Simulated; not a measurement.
# H interstitial in AlBO₃: how the atoms around it move

An H interstitial in AlBO₃, a crystal with space group R3̄c: neutral, in a supercell of 81 atoms whose total spin moment was set to 1 μB. The atoms were relaxed with PBEsol.

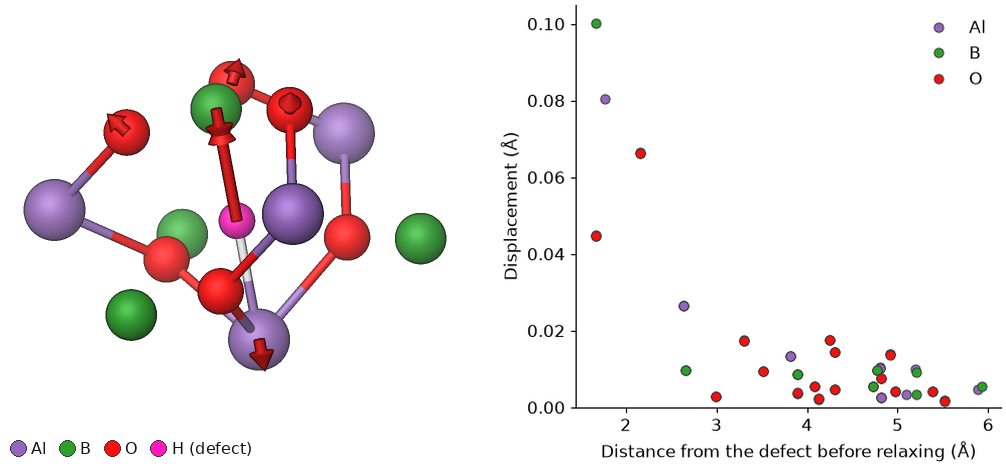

Left: the surroundings of the defect before relaxing, with arrows 6 times as long as the displacements. Right: how far each other atom moves.

The nearest neighbours of the H atom are one B, three O and one Al. Some of them move toward it and others away: B from 1.67 Å to 1.31 Å; O from 1.67 Å to 1.81–1.82 Å; Al from 1.77 Å to 2.10 Å. Three O from farther out come as near as that, 2.04 Å away. H itself leaves the site's centre by 0.25 Å. The largest displacement of another atom is 0.10 Å; beyond 4.5 Å, half the shortest distance between a defect and its periodic image, no atom moves by more than 0.02 Å.

Measured cost: 93 s on 4 threads of Arm Neoverse V1, shared host (relaxation of atoms, PBEsol, spin-polarised, Al16B16HO48, 81 atoms, k-mesh 1×1×1, cutoff 420 eV).
